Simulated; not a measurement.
# How the atoms sit in HfSi₂

HfSi₂ in the orthorhombic space group Cmcm, a = 3.653 Å, b = 14.350 Å and c = 3.634 Å. This is the relaxed structure, by PBEsol.

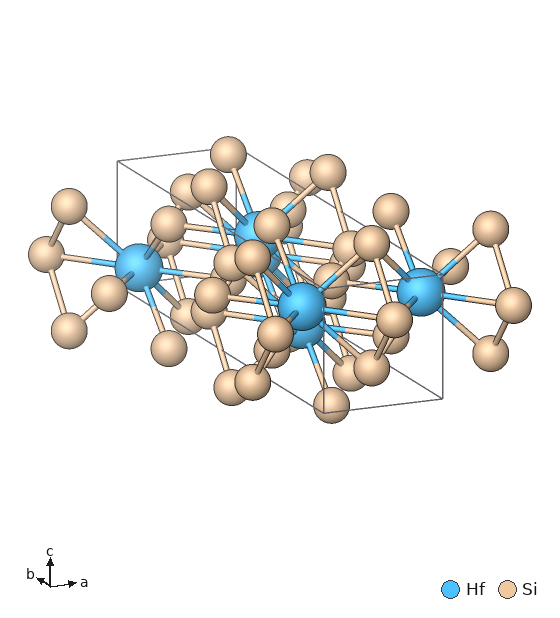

Thin lines mark the conventional cell. Atoms beyond the cell are drawn where they complete the neighbours of those inside.

Each Hf has ten Si neighbours, eight at 2.67–2.77 Å and two at 2.93 Å. Taken together, the bonds run through the whole crystal in three dimensions.

The conventional cell holds 4 formula units in 190.4 Å³, which makes a density of 8.18 g/cm³. The run says nothing on whether this crystal structure is the stable one.

Cost of the run (cell relaxation, PBEsol, HfSi2, 6 atoms, k-mesh 11×11×11, cutoff 420 eV): 5.9 min of wall time on 1 thread of Arm Neoverse V1, shared host.
